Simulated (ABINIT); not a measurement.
# Plasmon poles against full frequency over many crystals

Which plasmon-pole model comes closest to full-frequency G0W0?

Gaps and energies not marked as measured are computed: ABINIT 10.8.3, plane waves, norm-conserving files.

The database entry behind the starting cell differs from later determinations by our own check (0.1 to 0.3 % short, probably kX units), so it need not match the best structure at ambient conditions.

### 1. Method

For each crystal the dynamic treatments share orbitals, mesh, bands and screening cutoff; contour deformation is the reference. Hartree-Fock needs neither empty bands nor screening.

One of the inputs, for MgO (Fm-3m):

```
acell 3*1.0 Angstrom
rprim 
  -0.000000000000 2.097001392700 2.097001392700
  2.097001392700 -0.000000000000 2.097001392700
  2.097001392700 2.097001392700 -0.000000000000
ntypat 2
znucl 12 8
natom 2
typat 1 2
xred 
  0.000000000000 0.000000000000 0.000000000000
  0.500000000000 0.500000000000 0.500000000000
pp_dirpath "pseudos"
pseudos "Mg.upf, O.upf"
ecut 38
ngkpt 6 6 6
nshiftk 1
shiftk 0 0 0
kptopt 1
chksymbreak 0
istwfk *1
occopt 1
irdwfk 1
optdriver 4
nband 84
gwcalctyp 0
ecutsigx 38
symsigma 1
nkptgw 1
kptgw 
  0.0000000000 0.0000000000 0.0000000000
bdgw 
  6 12
ecuteps 8.4
irdscr 1
ppmodel 1
indata_prefix "in"
outdata_prefix "out"
tmpdata_prefix "tmp"
```

### 2. The crystals

```
        crystal  space group  atoms  Å³/atom   start   mesh  bands  screening cutoff (eV)
    MgO (Fm-3m)        Fm-3m      2      9.2     PBE  6×6×6     84                  228.6
CaF2 (Fluorite)        Fm-3m      3     13.6     PBE  6×6×6    133                  190.5
 BiOBr (P4/nmm)       P4/nmm      6     20.6  PBEsol  4×4×2    121                  122.5
    BP (P6_3mc)       P6_3mc      4     11.6     LDA  3×3×2     57                  122.5
    CaO (Fm-3m)        Fm-3m      2     13.9     PBE  4×4×4     46                  152.4
    CsI (Fm-3m)        Fm-3m      2     59.6     LDA  2×2×2     97                  122.5
    SiC (F-43m)        F-43m      2     10.3     PBE  8×8×8    178                  304.8
```

### 3. Gaps on the mesh

In eV.

```csv
crystal,start,contour deformation,Godby-Needs,Hybertsen-Louie,von der Linden-Horsch,Engel-Farid,analytic continuation,COHSEX,Hartree-Fock
MgO (Fm-3m),4.89,7.19,7.18,7.55,7.36,7.28,7.13,9.14,14.99
CaF2 (Fluorite),7.33,10.28,10.30,10.91,10.54,10.39,10.27,12.40,19.08
BiOBr (P4/nmm),2.19,2.82,2.78,2.84,2.77,2.79,2.83,3.76,8.45
BP (P6_3mc),0.92,1.64,1.63,1.62,1.58,1.65,1.26,2.32,7.47
CaO (Fm-3m),3.66,5.70,5.72,5.79,5.71,5.71,5.66,6.80,14.46
CsI (Fm-3m),3.54,5.50,5.55,5.67,5.66,5.60,5.53,6.86,10.16
SiC (F-43m),1.36,2.20,2.14,2.28,2.13,2.31,2.15,-,8.06
```

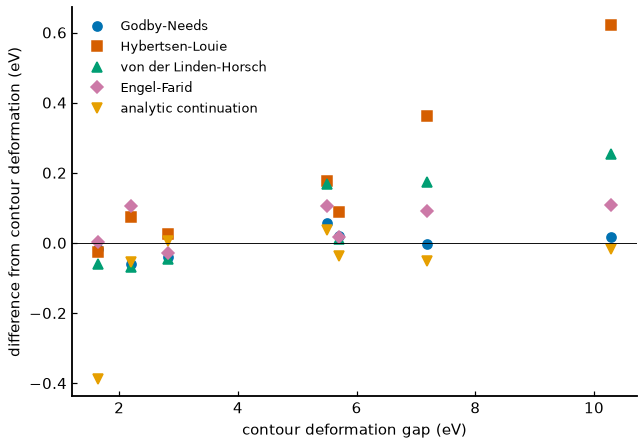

Each treatment against contour deformation.

### 4. Differences

| treatment | crystals | mean change from contour deformation (eV) | least | most | mean change (% of the gap) |
| --- | --- | --- | --- | --- | --- |
| Godby-Needs | 7 | −0.004 | −0.06 | +0.06 | −1 |
| Hybertsen-Louie | 7 | +0.19 | −0.03 | +0.62 | +3 |
| von der Linden-Horsch | 7 | +0.06 | −0.07 | +0.25 | +0 |
| Engel-Farid | 7 | +0.06 | −0.03 | +0.11 | +1 |
| analytic continuation | 7 | −0.07 | −0.39 | +0.04 | −4 |
| COHSEX | 6 | +1.36 | +0.67 | +2.12 | +28 |
| Hartree-Fock | 7 | +6.76 | +4.67 | +8.80 | +179 |

### 5. Results

```
crystals                          : 7
nearest to contour deformation    : Godby-Needs, −0.004 eV on average
farthest from contour deformation : Hartree-Fock, +6.76 eV on average
```

**Reading.** Of the dynamic models, Godby-Needs lies nearest to contour deformation (0.03 eV mean absolute difference) and Hybertsen-Louie farthest (0.20 eV). Relative to its gap, BP (P6_3mc) responds most to analytic continuation: −0.39 eV on 1.64 eV. For Hybertsen-Louie the change grows with the gap (correlation 0.94). For von der Linden-Horsch the change grows with the gap (correlation 0.92). The static limits are another matter: COHSEX lacks the factor Z, and Hartree-Fock has no screening at all. For BiBrO and CsI: the many-body steps are scalar-relativistic: spin-orbit coupling is not in them. For BiBrO: the norm-conserving file of at least one element keeps a d shell over frozen s and p shells of the same row. Exchange with those shells is missing from the self-energy, an error of 0.3 to 0.9 eV in cases checked, whose sign depends on which edge lies on those atoms. For BiBrO: where an edge is built on 6p states of lead, bismuth or thallium, scalar-relativistic gaps usually stand too wide, by a few tenths to over one eV.

Measured cost of this study's runs, whether or not they are used above (ABINIT), on shared hosts:

| run | level | formula | atoms | k-mesh | cutoff | bands | screening cutoff | frequencies | hardware | runs | wall time |
| --- | --- | --- | --- | --- | --- | --- | --- | --- | --- | --- | --- |
| states at fixed density | PBE | SiC | 2 | 8×8×8 | 37 Ha | 186 | – | – | 8 MPI ranks of Arm Neoverse V1 | 1 | 15 s |
| screening | PBE | SiC | 2 | 8×8×8 | 37 Ha | 19 to 178 | 11.2 Ha | various | 8 MPI ranks of Arm Neoverse V1 | 9 | 22 s to 18 min each |
| G0W0 self-energy | PBE | SiC | 2 | 8×8×8 | 37 Ha | 19 to 178 | 11.2 Ha | various | 8 MPI ranks of Arm Neoverse V1 | 13 | 6.8 to 35 s each |
| one-shot Hartree-Fock self-energy | Hartree-Fock on PBE | SiC | 2 | 8×8×8 | 37 Ha | 8 | – | – | 4 MPI ranks × 2 threads of Arm Neoverse V1 | 1 | 2.5 s |
| states at fixed density | LDA | CsI; BP | 2 to 4 | 2×2×2 to 3×3×2 | 31 Ha to 34 Ha | 61 to 105 | – | – | 1 thread of Arm Neoverse V2 | 2 | 21 to 58 s each |
| screening | LDA | CsI; BP | 2 to 4 | 2×2×2 to 3×3×2 | 31 Ha to 34 Ha | 16 to 97 | 4.5 Ha | various | 1 thread of Arm Neoverse V2 | 18 | 2.6 to 25 s each |
| G0W0 self-energy | LDA | CsI | 2 | 2×2×2 | 31 Ha | 16 to 97 | 4.5 Ha | various | 1 thread of Arm Neoverse V2 | 13 | 3.9 to 12 s each |
| one-shot SEX self-energy | LDA | CsI | 2 | 2×2×2 | 31 Ha | 97 | 4.5 Ha | – | 1 thread of Arm Neoverse V2 | 1 | 2.5 s |
| one-shot COHSEX self-energy | LDA | CsI | 2 | 2×2×2 | 31 Ha | 97 | 4.5 Ha | – | 1 thread of Arm Neoverse V2 | 1 | 2.5 s |
| one-shot Hartree-Fock self-energy | Hartree-Fock on LDA | CsI; BP | 2 to 4 | 2×2×2 to 3×3×2 | 31 Ha to 34 Ha | 12 | – | – | 1 thread of Arm Neoverse V2 | 2 | 1.9 to 2.3 s each |
| states at fixed density | PBE | CaO | 2 | 4×4×4 | 36 Ha | 50 | – | – | 1 thread of Arm Neoverse V1 | 1 | 16 s |
| screening | PBE | CaO | 2 | 4×4×4 | 36 Ha | 16 to 46 | 5.6 Ha | various | 1 thread of Arm Neoverse V1 | 9 | 4.7 to 31 s each |
| G0W0 self-energy | PBE | CaO | 2 | 4×4×4 | 36 Ha | 16 to 46 | 5.6 Ha | various | 1 thread of Arm Neoverse V1 | 13 | 3.9 to 6.4 s each |
| one-shot SEX self-energy | PBE | CaO | 2 | 4×4×4 | 36 Ha | 46 | 5.6 Ha | – | 1 thread of Arm Neoverse V1 | 1 | 2.8 s |
| one-shot COHSEX self-energy | PBE | CaO | 2 | 4×4×4 | 36 Ha | 46 | 5.6 Ha | – | 1 thread of Arm Neoverse V1 | 1 | 2.8 s |
| one-shot Hartree-Fock self-energy | Hartree-Fock on PBE | CaO | 2 | 4×4×4 | 36 Ha | 12 | – | – | 1 thread of Arm Neoverse V1 | 1 | 2.5 s |
| states at fixed density | LDA | BP | 4 | 3×3×2 | 34 Ha | 61 | – | – | 1 thread of Arm Neoverse V1 | 1 | 23 s |
| screening | LDA | BP | 4 | 3×3×2 | 34 Ha | 16 to 57 | 4.5 Ha | various | 1 thread of Arm Neoverse V1 | 9 | 3.1 to 17 s each |
| G0W0 self-energy | LDA | BP | 4 | 3×3×2 | 34 Ha | 16 to 57 | 4.5 Ha | various | 1 thread of Arm Neoverse V1 | 13 | 3.2 to 6.1 s each |
| one-shot SEX self-energy | LDA | BP | 4 | 3×3×2 | 34 Ha | 57 | 4.5 Ha | – | 1 thread of Arm Neoverse V1 | 1 | 2.3 s |
| one-shot COHSEX self-energy | LDA | BP | 4 | 3×3×2 | 34 Ha | 57 | 4.5 Ha | – | 1 thread of Arm Neoverse V1 | 1 | 2.3 s |
| one-shot Hartree-Fock self-energy | Hartree-Fock on LDA | BP | 4 | 3×3×2 | 34 Ha | 12 | – | – | 1 thread of Arm Neoverse V1 | 1 | 2.2 s |
| states at fixed density | PBEsol | BiBrO | 6 | 4×4×2 | 36 Ha | 133 | – | – | 8 MPI ranks of Arm Neoverse V2 | 1 | 89 s |
| screening | PBEsol | BiBrO | 6 | 4×4×2 | 36 Ha | 36 to 121 | 4.5 Ha | various | 8 MPI ranks of Arm Neoverse V2 | 9 | 15 s to 5.6 min each |
| G0W0 self-energy | PBEsol | BiBrO | 6 | 4×4×2 | 36 Ha | 36 to 121 | 4.5 Ha | various | 8 MPI ranks of Arm Neoverse V2 | 13 | 12 to 28 s each |
| one-shot SEX self-energy | PBEsol | BiBrO | 6 | 4×4×2 | 36 Ha | 32 | 4.5 Ha | – | 4 MPI ranks × 2 threads of Arm Neoverse V2 | 1 | 8.9 s |
| one-shot COHSEX self-energy | PBEsol | BiBrO | 6 | 4×4×2 | 36 Ha | 32 | 4.5 Ha | – | 4 MPI ranks × 2 threads of Arm Neoverse V2 | 1 | 8.6 s |
| one-shot Hartree-Fock self-energy | Hartree-Fock on PBEsol | BiBrO | 6 | 4×4×2 | 36 Ha | 32 | – | – | 8 MPI ranks of Arm Neoverse V2 | 1 | 6 s |
| states at fixed density | PBE | CaF2; MgO | 2 to 3 | 6×6×6 | 36 Ha to 38 Ha | 92 to 141 | – | – | 4 MPI ranks of Arm Neoverse V1 | 2 | 11 to 72 s each |
| screening | PBE | CaF2; MgO | 2 to 3 | 6×6×6 | 36 Ha to 38 Ha | 16 to 133 | 7 Ha to 8.4 Ha | various | 4 MPI ranks of Arm Neoverse V1 | 18 | 8.1 s to 15 min each |
| G0W0 self-energy | PBE | CaF2; MgO | 2 to 3 | 6×6×6 | 36 Ha to 38 Ha | 16 to 133 | 7 Ha to 8.4 Ha | various | 4 MPI ranks of Arm Neoverse V1 | 26 | 2.6 to 31 s each |
| one-shot SEX self-energy | PBE | CaF2; MgO | 2 to 3 | 6×6×6 | 36 Ha to 38 Ha | 14 to 17 | 7 Ha to 8.4 Ha | – | 4 MPI ranks of Arm Neoverse V1 | 2 | 2.1 to 3.5 s each |
| one-shot COHSEX self-energy | PBE | CaF2; MgO | 2 to 3 | 6×6×6 | 36 Ha to 38 Ha | 14 to 17 | 7 Ha to 8.4 Ha | – | 4 MPI ranks of Arm Neoverse V1 | 2 | 2.1 to 3.6 s each |
| one-shot Hartree-Fock self-energy | Hartree-Fock on PBE | CaF2; MgO | 2 to 3 | 6×6×6 | 36 Ha to 38 Ha | 12 to 16 | – | – | 4 MPI ranks of Arm Neoverse V1 | 2 | 2 to 3.1 s each |
| SCF | PBE | MgO | 2 | 8×8×8 | 38 Ha | – | – | – | 4 MPI ranks of Arm Neoverse V1 | 1 | 4.7 s |

Each time is that of one step. Some steps read the files of earlier runs, which need not all be listed here.

[Logs are printed without paths, hosts, clocks, repeated set-up lines and the standing remarks that a program may print on its own settings, such as how far it seeks lower states.]

[Left out beforehand: crystals with runaway screening, known faults of the files or negative or very small gaps, and measured values struck by readers.]

[Hosts, paths, dates, database ids (printed as entryN), source tags and the programs' standing remarks are cut or masked in the printed files.]
